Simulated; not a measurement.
# Sharvin conductance of Ba (Im-3m), part 2 of 2

Aim: how many channels does Ba (Im-3m) offer at the Fermi level, and how does that depend on direction?

unnamed code; plane-wave DFT, PBE, PAW files; ballistic transport by layer matching (Landauer), zero bias.

So far, lead conductance per cell (G₀): step 3 (current along the normal of (100)) 0.904.

## (5) Sums over the Fermi surface

This step: plane-wave DFT, PBE, PAW files; ballistic transport by layer matching (Landauer), zero bias; Drude sums at 300 K from the states by energy.

This step gave:

```
neutral level                                   : -0.01054 eV from the run's Fermi level
DOS at the Fermi level                          : 1.200 states/eV a cell
DOS at the Fermi level per atom                 : 1.200 states/eV an atom
plasma energies                                 : 2.790, 2.790, 2.790 eV
r.m.s. Fermi speed                              : 395497 m/s
resistivity × relaxation time, principal values : 6.28e-21, 6.28e-21, 6.28e-21 Ω m s
resistivity × relaxation time                   : 6.28e-21 Ω m s
```

Conductivity over relaxation time, 300 K, Cartesian axes of the cell (S/(m s)):

```
159121000000000000000                     0                     0
                    0 159121000000000000000                     0
                    0                     0 159121000000000000000
```

Density of states, thermal kernel of 300 K against energy, zero at the neutral level; read off at these points:

```csv
energy (eV),"density of states, thermal kernel of 300 K (states/eV a cell)"
-1.50,0.387
-1.30,0.481
-1.15,0.584
-0.95,0.880
-0.80,1.30
-0.60,1.29
-0.45,1.54
-0.25,2.26
-0.20,2.26
-0.10,1.52
0.00,1.20
0.10,1.03
0.25,0.874
0.45,1.86
0.60,3.67
0.75,4.18
0.80,4.07
0.95,4.06
1.15,2.33
1.30,1.61
1.50,1.23
```

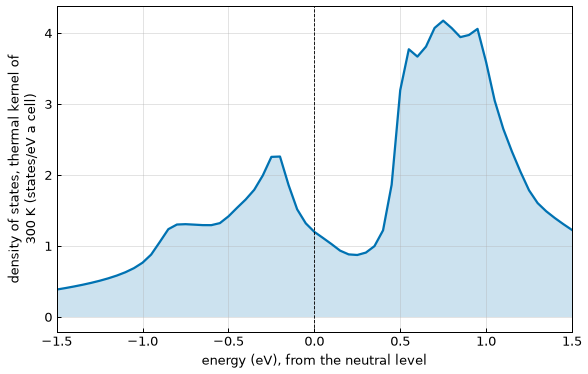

Density of states, thermal kernel of 300 K against energy.

Table of squared plasma energy, xx = yy = zz by chemical potential, zero at the neutral level:

| chemical potential (eV) | squared plasma energy, xx = yy = zz (eV²) |
| --- | --- |
| -1.4 | 6.58 |
| -1.2 | 7.73 |
| -1.0 | 8.73 |
| -0.8 | 10.2 |
| -0.6 | 11.3 |
| -0.4 | 11.6 |
| -0.2 | 10.4 |
| 0.0 | 7.79 |
| 0.2 | 5.79 |
| 0.4 | 6.25 |
| 0.6 | 10.8 |
| 0.8 | 13.9 |
| 1.0 | 16.3 |
| 1.2 | 15.3 |
| 1.4 | 14.1 |

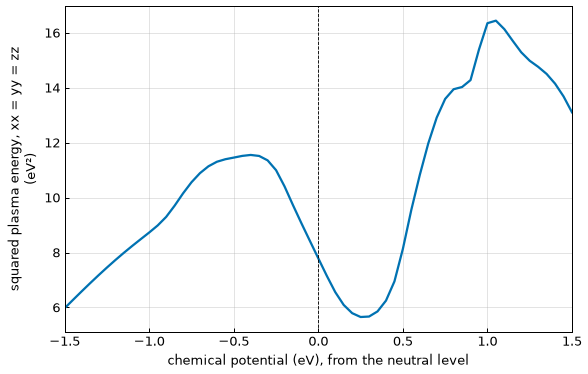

Squared plasma energy, xx = yy = zz, plotted against chemical potential.

The last column is rho x lambda for a spherical Fermi surface alone. Sharvin, by row:

```csv
run,G per area (S/m²),0.75 / (G per area) (Ω m²)
hkl100,2.79e14,2.69e-15
hkl110,2.90e14,2.58e-15
```

## (6) Transmission mesh of span 20 Å

This rung of the mesh ladder takes 6×6 points.

This step: plane-wave DFT, PBE, PAW files; ballistic transport by layer matching (Landauer), zero bias.

Contents of input.yaml:

```yaml
crystal:
  lattice:
    - [4.3413853492, 0.0, 0.0]
    - [-1.4471284497, 4.0930973602, 0.0]
    - [0.0, 0.0, 7.0894525882]
  atoms:
    - { symbol: Ba, position: [0.0, 0.0, 0.0] }
    - { symbol: Ba, position: [0.5, 0.5, 0.5] }
hamiltonian:
  xc: pbe
scf:
  occupations: { method: fermi_dirac, width: 0.05 }
kpoints:
  mp_grid: { grid: [10, 10, 6] }
output:
  transmission: { leads: [[0, 0]], kmesh: [6, 6], e_range: [-0.27, 0.27], de: 0.036 }
```

On the command line:

```
$ dft run input.yaml --threads 4 --pin off --max-ram 14336MiB --backend cpu --events-out ev --progress --plain --runs-dir out
```

Numbers of over 12 decimals in the logs are rounded to 6 here.

What it wrote:

```text
[...]
Crystal: 2 atoms, lattice volume = 125.978 Å³
Basis set: ecut = 420 eV, 2485 PW (Γ)
Bands: 14, of which v1, the nominal top of the filled ones, is band 10 counted from 1 (9 counted from 0)
Symmetry: 16 space group operations
[...]
k-points: 124 of 600
[...]
SCF iter   1: F=—  HF=-11899.090450 eV  |F-HF|=—  |Δ(HF+E_count)|=         —  Δρ=9.99e-4  dr2=1.91e-3  ethr=1.77e-3  ⟨swp⟩=6.6  Hψ=11690  notcnv=0
[...]
SCF iter   6: F=-11899.090444 eV  HF=-11899.090444 eV  |F-HF|=2.73e-9  |Δ(HF+E_count)|=   3.45e-8  Δρ=2.40e-6  dr2=3.63e-9  ethr=3.16e-10  ⟨swp⟩=1.8  Hψ=6146  notcnv=0
SCF 1 converged in 6 iterations: F = -11899.090444 eV  dr2 = 3.63e-9
[...]
transmission: 18 of 117 steps passed
transmission: 27 of 117 steps passed
[...]
transmission: 117 of 117 steps passed
SCF converged after 6 iterations
Free energy (F): -11899.090444 eV
[...]
Internal energy: -11899.069557 eV  (E = F + TS)
E sigma→0 (E₀):  -11899.080001 eV
Entropy (-TS):   -0.020887 eV (-10.443 meV/atom)
Fermi energy:    5.823492 eV
[...]
--- Band table (eV; the first three rows and the last of 124) ---
  k-point 0: bands = [... 6 lower, -7.9823, -7.9823, 3.0946, 4.9515, 6.5342, 7.0694, 7.6734, 7.6735]
  k-point 1: bands = [... 6 lower, -7.9853, -7.9825, 3.2245, 4.8854, 6.5894, 6.9139, 7.5602, 7.6063]
  k-point 2: bands = [... 6 lower, -7.9847, -7.9831, 3.5887, 4.6036, 6.7499, 6.7825, 7.2943, 7.3352]
  k-point 123: bands = [... 6 lower, -8.1481, -8.1481, 5.6063, 5.6063, 6.0062, 6.0062, 7.6107, 7.6107]
--- Transmission ---
  basis      : 159 plane waves across, 9 finite elements along
  points     : 13, standing for a mesh of 6 x 6
[...]
crystal 0  : Ba2, at the sites [0, 0], period 7.0895 Å: whole cells are its period
[...]
filled         : 28.5 meV under the level at which it is neutral
    channels       : 6.388889e-1 a spin
[...]
slowest decay  : 0.0548 /Å at (0.5000, 0.1667)
```

The job ended after 31 s (4 threads of Arm Neoverse V1, shared host; peak memory 0.56 GiB).

The run finished with changed settings (output.transmission.kmesh = [6, 6]); it serves as a test.

## (7) Transmission mesh of span 40 Å

This rung of the mesh ladder takes 10×10 points.

Changes to input.yaml since step 6:

```diff
@@ -15,2 +15,6 @@
 output:
-  transmission: { leads: [[0, 0]], kmesh: [6, 6], e_range: [-0.27, 0.27], de: 0.036 }
+  transmission:
+    leads: [[0, 0]]
+    kmesh: [10, 10]
+    e_range: [-0.27, 0.27]
+    de: 0.036
```

What it wrote:

```text
[...]
Crystal: 2 atoms, lattice volume = 125.978 Å³
Basis set: ecut = 420 eV, 2485 PW (Γ)
Bands: 14, of which v1, the nominal top of the filled ones, is band 10 counted from 1 (9 counted from 0)
Symmetry: 16 space group operations
[...]
k-points: 124 of 600
[...]
SCF iter   1: F=—  HF=-11899.090450 eV  |F-HF|=—  |Δ(HF+E_count)|=         —  Δρ=9.99e-4  dr2=1.91e-3  ethr=1.77e-3  ⟨swp⟩=6.6  Hψ=11690  notcnv=0
[...]
SCF iter   6: F=-11899.090444 eV  HF=-11899.090444 eV  |F-HF|=2.73e-9  |Δ(HF+E_count)|=   3.45e-8  Δρ=2.40e-6  dr2=3.63e-9  ethr=3.16e-10  ⟨swp⟩=1.8  Hψ=6146  notcnv=0
SCF 1 converged in 6 iterations: F = -11899.090444 eV  dr2 = 3.63e-9
[...]
transmission: 36 of 279 steps passed
transmission: 63 of 279 steps passed
[...]
transmission: 279 of 279 steps passed
SCF converged after 6 iterations
Free energy (F): -11899.090444 eV
[...]
Internal energy: -11899.069557 eV  (E = F + TS)
E sigma→0 (E₀):  -11899.080001 eV
Entropy (-TS):   -0.020887 eV (-10.443 meV/atom)
Fermi energy:    5.823492 eV
[...]
--- Band table (eV; the first three rows and the last of 124) ---
  k-point 0: bands = [... 6 lower, -7.9823, -7.9823, 3.0946, 4.9515, 6.5342, 7.0694, 7.6734, 7.6735]
  k-point 1: bands = [... 6 lower, -7.9853, -7.9825, 3.2245, 4.8854, 6.5894, 6.9139, 7.5602, 7.6063]
  k-point 2: bands = [... 6 lower, -7.9847, -7.9831, 3.5887, 4.6036, 6.7499, 6.7825, 7.2943, 7.3352]
  k-point 123: bands = [... 6 lower, -8.1481, -8.1481, 5.6063, 5.6063, 6.0062, 6.0062, 7.6107, 7.6107]
--- Transmission ---
  basis      : 159 plane waves across, 9 finite elements along
  points     : 31, standing for a mesh of 10 x 10
[...]
crystal 0  : Ba2, at the sites [0, 0], period 7.0895 Å: whole cells are its period
[...]
filled         : 5.5 meV over the level at which it is neutral
    channels       : 6.300000e-1 a spin
[...]
slowest decay  : 0.0116 /Å at (0.4000, 0.1000)
```

Elapsed: 65 s, on 4 threads; peak memory 0.57 GiB.

The run finished with changed settings (output.transmission.kmesh = [10, 10]); it serves as a test.

## (8) Transmission mesh of span 130 Å: output.transmission.kmesh = [32, 32]

This rung of the mesh ladder takes 32×32 points.

Changes to input.yaml since step 7:

```diff
@@ -17,3 +17,3 @@
     leads: [[0, 0]]
-    kmesh: [10, 10]
+    kmesh: [32, 32]
     e_range: [-0.27, 0.27]
```

What it wrote:

```text
[...]
Crystal: 2 atoms, lattice volume = 125.978 Å³
Basis set: ecut = 420 eV, 2485 PW (Γ)
Bands: 14, of which v1, the nominal top of the filled ones, is band 10 counted from 1 (9 counted from 0)
Symmetry: 16 space group operations
[...]
k-points: 124 of 600
[...]
SCF iter   1: F=—  HF=-11899.090450 eV  |F-HF|=—  |Δ(HF+E_count)|=         —  Δρ=9.99e-4  dr2=1.91e-3  ethr=1.77e-3  ⟨swp⟩=6.6  Hψ=11690  notcnv=0
[...]
SCF iter   6: F=-11899.090444 eV  HF=-11899.090444 eV  |F-HF|=2.73e-9  |Δ(HF+E_count)|=   3.45e-8  Δρ=2.40e-6  dr2=3.63e-9  ethr=3.16e-10  ⟨swp⟩=1.8  Hψ=6146  notcnv=0
SCF 1 converged in 6 iterations: F = -11899.090444 eV  dr2 = 3.63e-9
[...]
transmission: 252 of 2457 steps passed
transmission: 495 of 2457 steps passed
[...]
transmission: 2457 of 2457 steps passed
SCF converged after 6 iterations
Free energy (F): -11899.090444 eV
[...]
Internal energy: -11899.069557 eV  (E = F + TS)
E sigma→0 (E₀):  -11899.080001 eV
Entropy (-TS):   -0.020887 eV (-10.443 meV/atom)
Fermi energy:    5.823492 eV
[...]
--- Band table (eV; the first three rows and the last of 124) ---
  k-point 0: bands = [... 6 lower, -7.9823, -7.9823, 3.0946, 4.9515, 6.5342, 7.0694, 7.6734, 7.6735]
  k-point 1: bands = [... 6 lower, -7.9853, -7.9825, 3.2245, 4.8854, 6.5894, 6.9139, 7.5602, 7.6063]
  k-point 2: bands = [... 6 lower, -7.9847, -7.9831, 3.5887, 4.6036, 6.7499, 6.7825, 7.2943, 7.3352]
  k-point 123: bands = [... 6 lower, -8.1481, -8.1481, 5.6063, 5.6063, 6.0062, 6.0062, 7.6107, 7.6107]
--- Transmission ---
  basis      : 159 plane waves across, 9 finite elements along
  points     : 273, standing for a mesh of 32 x 32
[...]
crystal 0  : Ba2, at the sites [0, 0], period 7.0895 Å: whole cells are its period
[...]
filled         : 1.4 meV over the level at which it is neutral
    channels       : 6.494141e-1 a spin
[...]
slowest decay  : 0.0153 /Å at (0.5000, 0.2188)
```

Elapsed: 9.3 min, on 4 threads; peak memory 0.62 GiB.

Numbers from this step:

```yaml
ballistic_conductance_of_the_lead: 2.94e14 S/m²
estimated_errors_of_the_lead_s_conductance: 0, 3.4, 0.2 % (band edges, k-mesh, distance from neutral)
lead_conductance_per_cell: 0.6749 G₀
```

Per spin. The open channels, zone mean, lead by energy, zero at the Fermi level:

```csv
energy (eV),"open channels, zone mean, lead"
-0.270,1.02
-0.234,1.04
-0.198,1.01
-0.162,0.892
-0.126,0.833
-0.090,0.769
-0.054,0.729
-0.018,0.692
0.018,0.649
0.054,0.616
0.090,0.608
0.126,0.534
0.162,0.499
0.198,0.519
0.234,0.499
0.270,0.499
```

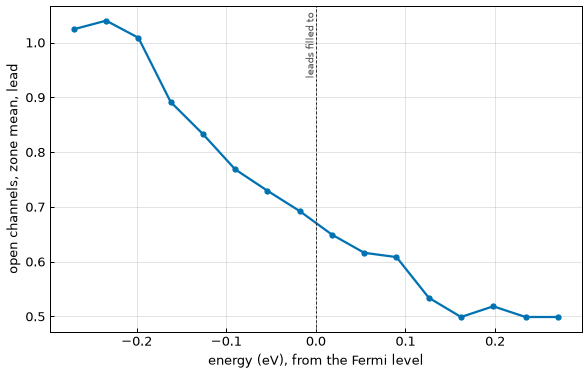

Open channels, zone mean, lead, plotted against energy.

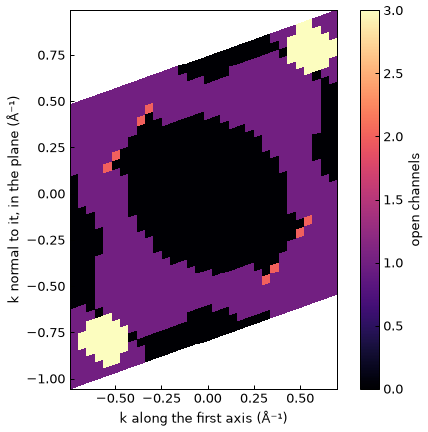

Open channels over k1 and k2. At -0.0180 eV from the Fermi level (the log's summary may quote the solved energy on the other side of it).

K parallel (0, 0); listed up to 1.5 Å⁻¹. The Im kz of the slowest decaying states by energy, zero at the Fermi level:

```
energy (eV)  decay 1 (Å⁻¹)  decay 2 (Å⁻¹)  decay 3 (Å⁻¹)  decay 4 (Å⁻¹)
     -0.270          0.272          0.585          0.594          0.892
     -0.234          0.271          0.580          0.584          0.886
     -0.198          0.270          0.573          0.576          0.880
     -0.162          0.269          0.562          0.571          0.874
     -0.126          0.268          0.551          0.566          0.868
     -0.090          0.266          0.540          0.561          0.862
     -0.054          0.264          0.528          0.556          0.856
     -0.018          0.262          0.516          0.551          0.850
      0.018          0.260          0.504          0.546          0.844
      0.054          0.258          0.492          0.541          0.837
      0.090          0.255          0.479          0.536          0.831
      0.126          0.252          0.465          0.531          0.825
      0.162          0.249          0.451          0.526          0.818
      0.198          0.245          0.437          0.520          0.812
      0.234          0.242          0.422          0.515          0.805
      0.270          0.238          0.406          0.510          0.799
```

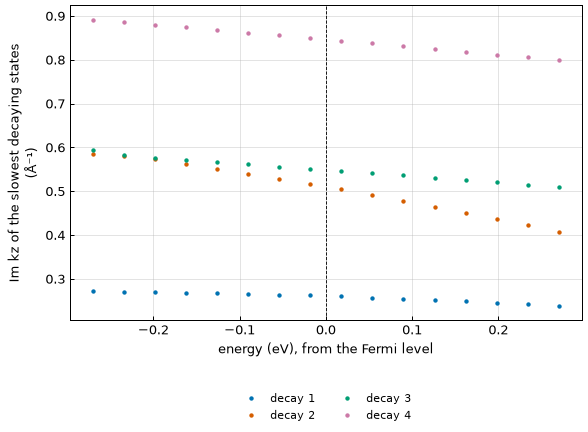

Im kz of the slowest decaying states, plotted against energy.

## (9) Conductance against the mesh

This step: plane-wave DFT, PBE, PAW files; ballistic transport by layer matching (Landauer), zero bias; conductance against the mesh across the current.

Table of ballistic conductance of the lead by span of the mesh:

| span of the mesh (Å) | ballistic conductance of the lead (S/m²) |
| --- | --- |
| 20.0 | 2.9e14 |
| 40.0 | 3.0e14 |
| 70.0 | 2.9e14 |
| 130.0 | 2.9e14 |

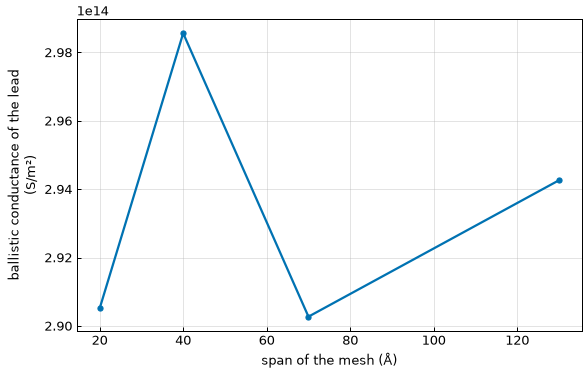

Ballistic conductance of the lead against span of the mesh.

## (10) Outcome

| Property | Result |
| --- | --- |
| Sharvin conductance along the normal of (100) | 2.8e14 S/m² |
| Sharvin conductance along the normal of (110) | 2.9e14 S/m² |
| DOS at the Fermi level per atom | 1.20 states/eV an atom |
| r.m.s. Fermi speed | 4.0e5 m/s |
| resistivity × relaxation time | 6.3e-21 Ω m s |

What this shows: Ba (Im-3m) conducts ballistically at 0.28 to 0.29×10¹⁵ S/m², below copper's free-electron value, G0 k_F²/4π = 1.14×10¹⁵ S/m² for k_F = 1.36 Å⁻¹. The mean over these directions is 0.28×10¹⁵ S/m²; for a spherical Fermi surface 3/(4 G/A) would give ρλ = 26×10⁻¹⁶ Ω m², and narrow wires want a small ρλ. The best direction conducts 4.1 % more than the worst; with an error estimate of up to 16 % on each value, that isn't resolved. This Fermi surface has several sheets, so the spherical formula is a guide alone. With the measured resistivity, 34.3 µΩ cm at 300 K (CRC Handbook of Chemistry and Physics, 84th ed., 2003, Electrical Resistivity of Pure Metals), ρτ gives a relaxation time of 18 fs and a mean free path near 7.2 nm. A ballistic conductance counts channels; it says nothing of how often electrons scatter. Among the rungs at advised settings, the program's error estimates for the conductances, leads' steps apart, run from 11 to 16 %.

[Logs are printed without paths, hosts, clocks, repeated set-up lines and the standing remarks that a program may print on its own settings, such as how far it seeks lower states.]

[Hosts, paths, dates, database ids (printed as entryN), source tags and the programs' standing remarks are cut or masked in the printed files.]
